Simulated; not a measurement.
# Be (P6_3/mmc) as a conductor: channels at the Fermi level, part 3 of 3

Aim: how many channels does Be (P6_3/mmc) offer at the Fermi level, and how does that depend on direction?

unnamed code; plane-wave DFT, PBE, PAW files; ballistic transport by layer matching (Landauer), zero bias.

So far. Step 6 (Current along the normal of (101)): The ballistic conductance of the lead is 3.9e14 S/m², 9.0 % under the 4.3e14 S/m² of the last finished run, within the error estimates, leads' steps apart, of 12 and 6.2 %.

### 10. Transmission mesh of span 130 Å: output.transmission.kmesh = [66, 66]

This rung of the mesh ladder takes 66×66 points.

input.yaml

```yaml
crystal:
  lattice:
    - [2.2866, 0.0, 0.0]
    - [-1.1433, 1.9802536883, 0.0]
    - [0.0, 0.0, 3.5833]
  atoms:
    - { symbol: Be, position: [0.6666666667, 0.3333333333, 0.25] }
    - { symbol: Be, position: [0.3333333333, 0.6666666667, 0.75] }
hamiltonian:
  xc: pbe
scf:
  occupations: { method: fermi_dirac, width: 0.05 }
kpoints:
  mp_grid: { grid: [20, 20, 11] }
output:
  transmission:
    leads: [[0, 0]]
    kmesh: [66, 66]
    e_range: [-0.27, 0.27]
    de: 0.036
```

The run is started by

```
> dft run input.yaml --threads 4 --pin off --max-ram 15360MiB --backend cpu --events-out ev --progress --plain --runs-dir out
```

Numbers of over 12 decimals in the logs are rounded to 6 here.

Log:

```text
[...]
Crystal: 2 atoms, lattice volume = 16.225 Å³
Basis set: ecut = 420 eV, 311 PW (Γ)
Bands: 6, of which v1, the nominal top of the filled ones, is band 2 counted from 1 (1 counted from 0)
Symmetry: 24 space group operations
[...]
k-points: 264 of 4400
[...]
SCF iter   1: F=—  HF=-185.524688 eV  |F-HF|=—  |Δ(HF+E_count)|=         —  Δρ=9.14e-4  dr2=8.92e-5  ethr=1.77e-3  ⟨swp⟩=5.5  Hψ=14292  notcnv=0
[...]
SCF iter   6: F=-185.524683 eV  HF=-185.524683 eV  |F-HF|=0.00e0  |Δ(HF+E_count)|=  2.42e-12  Δρ=2.31e-8  dr2=5.67e-14  ethr=1.00e-12  ⟨swp⟩=1.0  Hψ=3961  notcnv=0
SCF 1 converged in 6 iterations: F = -185.524683 eV  dr2 = 5.67e-14
[...]
transmission: 200 of 1985 steps passed
transmission: 400 of 1985 steps passed
[...]
transmission: 1985 of 1985 steps passed
SCF converged after 6 iterations
Free energy (F): -185.524683 eV
[...]
Internal energy: -185.523796 eV  (E = F + TS)
E sigma→0 (E₀):  -185.524239 eV
Entropy (-TS):   -0.000887 eV (-0.443 meV/atom)
Fermi energy:    7.810430 eV
[...]
--- Band table (eV; the first three rows and the last of 264) ---
[...]
--- Transmission ---
  basis      : 37 plane waves across, 5 finite elements along
  points     : 397, standing for a mesh of 66 x 66
[...]
crystal 0  : Be2, at the sites [0, 0], period 3.5833 Å: whole cells are its period
[...]
filled         : 83.4 meV under the level at which it is neutral
    channels       : 1.988062e-1 a spin
[...]
slowest decay  : 0.0083 /Å at (0.3333, 0.0606)
```

Run time: 7.3 s. Hardware: 4 threads of AMD EPYC 9R45, shared host; peak memory 0.36 GiB; 26 s of CPU time.

This step gave:

- free energy: -185.5247 eV
- energy at zero smearing: -185.5242 eV
- Fermi energy: 7.810 eV
- cell area: 4.528 Å²
- ballistic conductance of the lead: 3.38e14 S/m²
- estimated errors of the lead's conductance: 0, 6.6, 10.4 % (band edges, k-mesh, distance from neutral)
- lead conductance per cell: 0.1977 G₀

Per spin. Table of open channels, zone mean, lead by energy, zero at the Fermi level:

| energy (eV) | open channels, zone mean, lead |
| --- | --- |
| -0.270 | 0.248 |
| -0.234 | 0.236 |
| -0.198 | 0.225 |
| -0.162 | 0.218 |
| -0.126 | 0.210 |
| -0.090 | 0.207 |
| -0.054 | 0.192 |
| -0.018 | 0.203 |
| 0.018 | 0.199 |
| 0.054 | 0.185 |
| 0.090 | 0.173 |
| 0.126 | 0.166 |
| 0.162 | 0.152 |
| 0.198 | 0.148 |
| 0.234 | 0.137 |
| 0.270 | 0.133 |

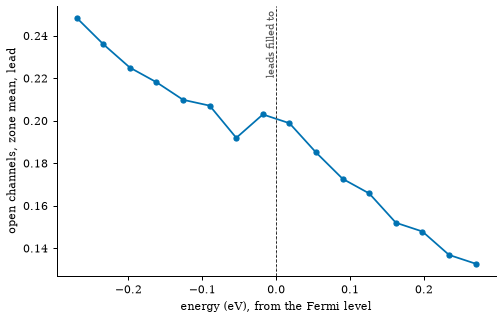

Open channels, zone mean, lead against energy.

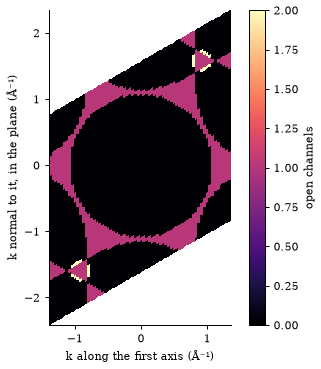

Open channels over k1 and k2. At -0.0180 eV from the Fermi level (the log's summary may quote the solved energy on the other side of it).

K parallel (0, 0); listed up to 1.5 Å⁻¹. The Im kz of the slowest decaying states by energy, zero at the Fermi level:

| energy (eV) | Im kz of the slowest decaying states (Å⁻¹) |
| --- | --- |
| -0.270 | 0.213 |
| -0.234 | 0.211 |
| -0.198 | 0.209 |
| -0.162 | 0.207 |
| -0.126 | 0.205 |
| -0.090 | 0.203 |
| -0.054 | 0.200 |
| -0.018 | 0.198 |
| 0.018 | 0.196 |
| 0.054 | 0.193 |
| 0.090 | 0.191 |
| 0.126 | 0.188 |
| 0.162 | 0.186 |
| 0.198 | 0.183 |
| 0.234 | 0.180 |
| 0.270 | 0.177 |

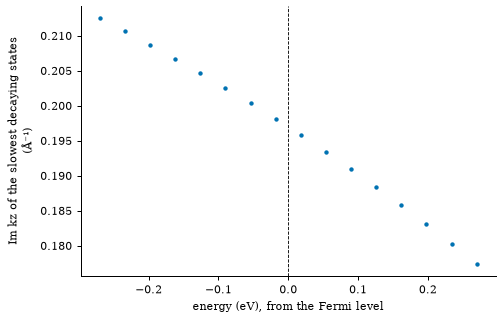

Im kz of the slowest decaying states against energy.

### 11. Conductance against the mesh

This step: plane-wave DFT, PBE, PAW files; ballistic transport by layer matching (Landauer), zero bias; conductance against the mesh across the current.

Ballistic conductance of the lead against span of the mesh:

| span of the mesh (Å) | ballistic conductance of the lead (S/m²) |
| --- | --- |
| 20.0 | 2.4e14 |
| 40.0 | 3.1e14 |
| 80.0 | 3.3e14 |
| 130.0 | 3.4e14 |

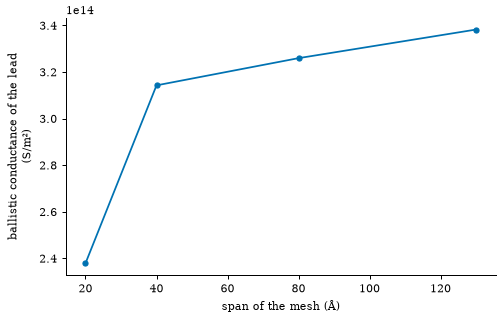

Ballistic conductance of the lead against span of the mesh.

### 12. Summary of results

| Item | Value |
| --- | --- |
| Sharvin conductance along the normal of (001) | 3.3e14 S/m² |
| Sharvin conductance along the normal of (100) | 4.0e14 S/m² |
| Sharvin conductance along the normal of (110) | 4.3e14 S/m² |
| Sharvin conductance along the normal of (101) | 3.9e14 S/m² |
| DOS at the Fermi level per atom | 0.0652 states/eV an atom |
| r.m.s. Fermi speed | 1.2e6 m/s |
| resistivity × relaxation time | 1.5e-21 Ω m s |

In words: Be (P6_3/mmc) conducts ballistically at 0.33 to 0.43×10¹⁵ S/m², below copper's free-electron value, G0 k_F²/4π = 1.14×10¹⁵ S/m² for k_F = 1.36 Å⁻¹. The mean over these directions is 0.38×10¹⁵ S/m²; for a spherical Fermi surface 3/(4 G/A) would give ρλ = 20×10⁻¹⁶ Ω m², and narrow wires want a small ρλ. The best direction conducts 31 % more than the worst, well beyond the error estimate of up to 13 % for each. This Fermi surface has several sheets, so the spherical formula is a guide alone. With the measured resistivity, 3.76 µΩ cm at 300 K (CRC Handbook of Chemistry and Physics, 84th ed., 2003, Electrical Resistivity of Pure Metals), ρτ gives a relaxation time of 40 fs and a mean free path near 50 nm. A ballistic conductance counts channels; it says nothing of how often electrons scatter. Among the rungs at advised settings, the program's error estimates for the conductances, leads' steps apart, run from 6.2 to 13 %.

[Logs are printed without paths, hosts, clocks, repeated set-up lines and the standing remarks that a program may print on its own settings, such as how far it seeks lower states.]

[Hosts, paths, dates, database ids (printed as entryN), source tags and the programs' standing remarks are cut or masked in the printed files.]
